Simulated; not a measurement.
# C3H4AlF: single points with varied inputs, part 2 of 2

Gaussian basis; the settings change from run to run. The steps go on from the part before.

## 7. wPBEh/ANO-RCC-VTZP

Set apart from the defaults: relativity set to scalar, high accuracy.

Input file in.yaml:

```yaml
crystal:
  periodic: [false, false, false]
  atoms:
    - {symbol: F, position_ang: [1.922586, 1.322612, 1.153617]}
    - {symbol: C, position_ang: [0.835347, 0.720572, 0.665710]}
    - {symbol: C, position_ang: [0.874212, -0.177865, -0.335914]}
    - {symbol: C, position_ang: [-0.507304, -0.702791, -0.690360]}
    - {symbol: Al, position_ang: [-1.075357, 0.512887, 0.751823]}
    - {symbol: H, position_ang: [1.787701, -0.498063, -0.841143]}
    - {symbol: H, position_ang: [-0.604798, -1.781461, -0.544290]}
    - {symbol: H, position_ang: [-0.798614, -0.477883, -1.719399]}
    - {symbol: H, position_ang: [-2.345370, 1.035792, 1.543056]}
basis:
  gaussian: {orbitals: ANO-RCC-VTZP}
hamiltonian: {xc: {name: wPBEh}, pseudopotentials: {relativity: scalar}}
accuracy: high
output: {forces: true}
```

Started as:

```console
dft run in.yaml --threads 2 --pin off --events-out ev --progress --plain --max-ram 4352MiB
```

Output, cut to the lines that bear on the results:

```text
Functional definition: wPBEh
  name "wPBEh"
  cite "Heyd, Scuseria & Ernzerhof, J. Chem. Phys. 118, 8207 (2003) doi:10.1063/1.1564060"
  cite "Krukau, Vydrov, Izmaylov & Scuseria, J. Chem. Phys. 125, 224106 (2006) doi:10.1063/1.2404663"
  cite "Heyd & Scuseria, J. Chem. Phys. 120, 7274 (2004) doi:10.1063/1.1668634"
  cite "Ernzerhof & Perdew, J. Chem. Phys. 109, 3313 (1998) doi:10.1063/1.476928"
  cite "Perdew, Burke & Ernzerhof, Phys. Rev. Lett. 77, 3865 (1996) doi:10.1103/PhysRevLett.77.3865"
  parent pbe
[...]
3974 factors; integrals over basis functions are off by at most 3.7e-9 eV
142 factors; integrals over basis functions are off by at most 7.9e-10 eV
[...]
mean field -12498.22020661 eV, -459.3011209949 hartree, gradient 5.6e-8 eV, S^2 0.000000; 0 other end points of the search recorded, 0 dependent functions left out
[...]
Total energy: -12498.22021285 eV, -459.3011212245 hartree
Relativity: scalar
Atom 0 at     1.922586     1.322612     1.153617 Å, force     0.054427     0.032972     0.027386 eV/Å
Atom 1 at     0.835347     0.720572     0.665710 Å, force    -0.043177    -0.065883    -0.064694 eV/Å
Atom 2 at     0.874212    -0.177865    -0.335914 Å, force     0.038935     0.016303     0.009334 eV/Å
Atom 3 at    -0.507304    -0.702791    -0.690360 Å, force    -0.003681    -0.030030    -0.031806 eV/Å
Atom 4 at    -1.075357     0.512887     0.751823 Å, force    -0.037958     0.013667     0.021313 eV/Å
Atom 5 at     1.787701    -0.498063    -0.841143 Å, force    -0.037786     0.013519     0.021863 eV/Å
Atom 6 at    -0.604798    -1.781461    -0.544290 Å, force     0.000392     0.039143    -0.007670 eV/Å
Atom 7 at    -0.798614    -0.477883    -1.719399 Å, force     0.008040    -0.010942     0.037525 eV/Å
Atom 8 at    -2.345370     1.035792     1.543056 Å, force     0.020807    -0.008749    -0.013251 eV/Å
Dipole moment:    -0.305846    -0.161042    -0.128059 e Å
```

Wall time 4.8 min (2 threads of Arm Neoverse V1, shared host); peak memory 1.6 GiB.

Largest force 0.102 eV/Å, dipole 1.77 D.

## 8. SVWN5/aug-pcseg-2

Set apart from the defaults: multiplicity 3, a point charge of 0.50 e beside it.

Changes to in.yaml since step 7:

```diff
@@ -13,5 +13,4 @@
 basis:
-  gaussian: {orbitals: ANO-RCC-VTZP}
-hamiltonian: {xc: {name: wPBEh}, pseudopotentials: {relativity: scalar}}
-accuracy: high
-output: {forces: true}
+  gaussian: {orbitals: aug-pcseg-2, point_charges: [{charge: 0.50, position_ang: [6.723, 0.135, -0.543]}]}
+magnetization: {spin_polarized: true, initial_magnetization: 2}
+hamiltonian: {xc: {name: SVWN5}}
```

Same command.

Output:

```text
Functional definition: SVWN5
  name "SVWN5"
  cite "Dirac, Proc. Camb. Phil. Soc. 26, 376 (1930) doi:10.1017/S0305004100016108"
  cite "Slater, Phys. Rev. 81, 385 (1951) doi:10.1103/PhysRev.81.385"
  cite "Vosko, Wilk & Nusair, Can. J. Phys. 58, 1200 (1980) doi:10.1139/p80-159"
  exchange = slater_x
  correlation = vwn5_c
1359 factors; their error is unknown
mean field evaluation 1: about -12379.8477 eV, gradient 7.5e1 eV
mean field evaluation 2: about -12005.0370 eV, gradient 2.0e2 eV
mean field evaluation 4: about -12397.2908 eV, gradient 4.7e1 eV
mean field evaluation 8: about -12411.9314 eV, gradient 6.9e0 eV
mean field evaluation 16: about -12412.3086 eV, gradient 4.7e-1 eV
mean field evaluation 32: about -12412.2633 eV, gradient 2.4e-6 eV
mean field evaluation 64: about -12412.1538 eV, gradient 3.6e0 eV
mean field -12412.26332063 eV, -456.1422636990 hartree, gradient 2.4e-6 eV, S^2 2.002484; 8 other end points of the search recorded, 0 dependent functions left out
reference -12412.26339397 eV, -456.1422663940 hartree; 23, 21 occupied and 303, 305 virtual orbitals, 1359 factors
Total energy: -12412.26339397 eV, -456.1422663940 hartree
```

Run time: 52 s. Hardware: 2 threads of Arm Neoverse V1, shared host; peak memory 1.5 GiB.

⟨S²⟩ 2.002.

## 9. PBE0/aug-cc-pVTZ

This run has atoms shaken by 0.08 Å, finite nuclei, D3(BJ) dispersion.

Input file in.yaml:

```yaml
crystal:
  periodic: [false, false, false]
  atoms:
    - {symbol: F, position_ang: [2.009497, 1.281908, 1.257526]}
    - {symbol: C, position_ang: [0.891345, 0.781144, 0.676934]}
    - {symbol: C, position_ang: [0.927379, -0.122127, -0.478578]}
    - {symbol: C, position_ang: [-0.576977, -0.803576, -0.722317]}
    - {symbol: Al, position_ang: [-1.043306, 0.567094, 0.851818]}
    - {symbol: H, position_ang: [1.804758, -0.556521, -0.810317]}
    - {symbol: H, position_ang: [-0.703586, -1.760570, -0.622938]}
    - {symbol: H, position_ang: [-0.796133, -0.516393, -1.730199]}
    - {symbol: H, position_ang: [-2.264037, 1.114351, 1.524794]}
basis:
  gaussian: {orbitals: aug-cc-pVTZ, nuclear_model: gaussian}
hamiltonian: {xc: {name: PBE0}, dispersion: d3bj}
output: {forces: true}
```

Same command.

Output, cut to the lines that bear on the results:

```text
Functional definition: PBE0
  name "PBE0"
  cite "Adamo & Barone, J. Chem. Phys. 110, 6158 (1999) doi:10.1063/1.478522"
  cite "Perdew, Burke & Ernzerhof, Phys. Rev. Lett. 77, 3865 (1996) doi:10.1103/PhysRevLett.77.3865"
  parent pbe
[...]
1413 factors; their error is unknown
[...]
mean field -12479.81534353 eV, -458.6247547522 hartree, gradient 2.5e-5 eV, S^2 0.000000; 0 other end points of the search recorded, 0 dependent functions left out
[...]
reference -12479.81539384 eV, -458.6247566009 hartree; 22, 22 occupied and 304, 304 virtual orbitals, 1413 factors
Total energy: -12479.96454699 eV, -458.6302378780 hartree
Atom 0 at     2.009497     1.281908     1.257526 Å, force    -0.810233    -0.192900    -0.694327 eV/Å
Atom 1 at     0.891345     0.781144     0.676934 Å, force     0.168703    -2.736457    -3.078660 eV/Å
Atom 2 at     0.927379    -0.122127    -0.478578 Å, force    -3.711473     1.418374     5.270306 eV/Å
Atom 3 at    -0.576977    -0.803576    -0.722317 Å, force     2.667806     8.425816     0.727232 eV/Å
Atom 4 at    -1.043306     0.567094     0.851818 Å, force     1.675828    -1.424136    -2.230261 eV/Å
Atom 5 at     1.804758    -0.556521    -0.810317 Å, force     1.866437    -0.588450    -1.147742 eV/Å
Atom 6 at    -0.703586    -1.760570    -0.622938 Å, force    -0.092542    -5.576397     0.956885 eV/Å
Atom 7 at    -0.796133    -0.516393    -1.730199 Å, force    -0.730683     0.173286    -0.586295 eV/Å
Atom 8 at    -2.264037     1.114351     1.524794 Å, force    -1.033841     0.500865     0.782862 eV/Å
Dipole moment:    -0.310199    -0.150581     0.023608 e Å
```

Run time: 14 s. Hardware: 2 threads of Arm Neoverse V1, shared host; peak memory 1.1 GiB.

Largest force 8.868 eV/Å, dipole 1.66 D.

## 10. wPBEh/cc-pVTZ-DK

Options: atoms shaken by 0.03 Å, finite nuclei, relativity set to none, high accuracy.

Input file in.yaml:

```yaml
crystal:
  periodic: [false, false, false]
  atoms:
    - {symbol: F, position_ang: [1.891413, 1.335974, 1.130606]}
    - {symbol: C, position_ang: [0.776658, 0.727970, 0.662802]}
    - {symbol: C, position_ang: [0.919798, -0.159496, -0.292917]}
    - {symbol: C, position_ang: [-0.521512, -0.712890, -0.652266]}
    - {symbol: Al, position_ang: [-1.058940, 0.536469, 0.710512]}
    - {symbol: H, position_ang: [1.774985, -0.453775, -0.843127]}
    - {symbol: H, position_ang: [-0.630435, -1.768103, -0.513861]}
    - {symbol: H, position_ang: [-0.762610, -0.418465, -1.747869]}
    - {symbol: H, position_ang: [-2.358698, 1.008563, 1.531031]}
basis:
  gaussian: {orbitals: cc-pVTZ-DK, nuclear_model: gaussian}
hamiltonian: {xc: {name: wPBEh}, pseudopotentials: {relativity: none}}
accuracy: high
output: {forces: true}
```

The command is unchanged.

Output, cut to the lines that bear on the results:

```text
Functional definition: wPBEh
  name "wPBEh"
  cite "Heyd, Scuseria & Ernzerhof, J. Chem. Phys. 118, 8207 (2003) doi:10.1063/1.1564060"
  cite "Krukau, Vydrov, Izmaylov & Scuseria, J. Chem. Phys. 125, 224106 (2006) doi:10.1063/1.2404663"
  cite "Heyd & Scuseria, J. Chem. Phys. 120, 7274 (2004) doi:10.1063/1.1668634"
  cite "Ernzerhof & Perdew, J. Chem. Phys. 109, 3313 (1998) doi:10.1063/1.476928"
  cite "Perdew, Burke & Ernzerhof, Phys. Rev. Lett. 77, 3865 (1996) doi:10.1103/PhysRevLett.77.3865"
  parent pbe
[...]
3693 factors; integrals over basis functions are off by at most 3.7e-9 eV
112 factors; integrals over basis functions are off by at most 1.6e-9 eV
[...]
mean field -12479.13519796 eV, -458.5997598635 hartree, gradient 6.4e-8 eV, S^2 0.000000; 0 other end points of the search recorded, 0 dependent functions left out
[...]
WARN: the results are in doubt because the basis set is contracted for relativity, which is off
[...]
Total energy: -12479.13520199 eV, -458.5997600115 hartree
Atom 0 at     1.891413     1.335974     1.130606 Å, force    -0.346104     0.362896     0.307452 eV/Å
Atom 1 at     0.776658     0.727970     0.662802 Å, force     2.827544     1.369052     1.189567 eV/Å
Atom 2 at     0.919798    -0.159496    -0.292917 Å, force    -2.934929    -1.471929    -1.168143 eV/Å
Atom 3 at    -0.521512    -0.712890    -0.652266 Å, force     0.884771     1.325473    -2.199665 eV/Å
Atom 4 at    -1.058940     0.536469     0.710512 Å, force    -1.876267     0.041828     0.691309 eV/Å
Atom 5 at     1.774985    -0.453775    -0.843127 Å, force     1.022066    -0.238611    -0.246851 eV/Å
Atom 6 at    -0.630435    -1.768103    -0.513861 Å, force    -0.032452    -0.678296    -0.071838 eV/Å
Atom 7 at    -0.762610    -0.418465    -1.747869 Å, force     0.212762    -0.729260     1.671164 eV/Å
Atom 8 at    -2.358698     1.008563     1.531031 Å, force     0.242609     0.018846    -0.172994 eV/Å
Dipole moment:    -0.257974    -0.128949    -0.171171 e Å
In doubt: the basis set is contracted for relativity, which is off
```

It took 26 s on 2 threads of Arm Neoverse V1, shared host; peak memory 1.2 GiB.

Largest force 3.485 eV/Å, dipole 1.61 D. The log holds a warning on this run.

## 11. All runs side by side

```tsv
level	charge	multiplicity	geometry	functions	energy (eV)	time
PBE-QIDH/def2-TZVP	-1	2	relaxed	185	-12477.714	15 s
BLYP/x2c-TZVPPall	-1	2	shaken	222	-12495.375	33 s
B97/cc-pVDZ	0	1	relaxed	94	-12485.620	3.6 s
r2SCAN/def2-TZVPD	0	1	relaxed	230	-12487.171	8.5 s
RPA/pcseg-2	0	1	relaxed	210	-12469.067	1.8 s
wPBEh/ANO-RCC-VTZP	0	1	relaxed	210	-12498.220	4.8 min
SVWN5/aug-pcseg-2	0	3	relaxed, point charge	326	-12412.263	52 s
PBE0/aug-cc-pVTZ	0	1	shaken	326	-12479.965	14 s
wPBEh/cc-pVTZ-DK	0	1	shaken	210	-12479.135	26 s
```

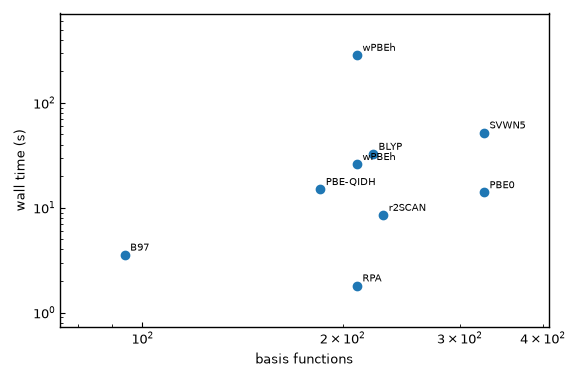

Wall time against the number of basis functions (shared host).

## 12. What came out

This closing draws on all 2 parts.

| quantity | value |
| --- | --- |
| runs | 9 |
| quickest | RPA/pcseg-2, 1.8 s |
| slowest | wPBEh/ANO-RCC-VTZP, 4.8 min |
| spread of total energies, same state and geometry | 29.2 eV |
| dipole, same state and geometry | 1.50 to 1.77 D |

Run time spans a factor of 158, from RPA/pcseg-2 to wPBEh/ANO-RCC-VTZP. The jobs differ in tasks and options as well as level. Total energies at one charge and spin differ by 29 eV between levels, so only differences within one level mean anything. Some of these runs are scalar-relativistic and others not, which shifts the totals of all-electron atoms past neon by eV; core potentials, where a basis has them, take the core out of the total altogether. At the PBE0-D4/def2-TZVP geometry and in the same state, runs without warnings or point charges leave forces up to 0.64 eV/Å (B97/cc-pVDZ), against 8.9 eV/Å where the atoms were moved.
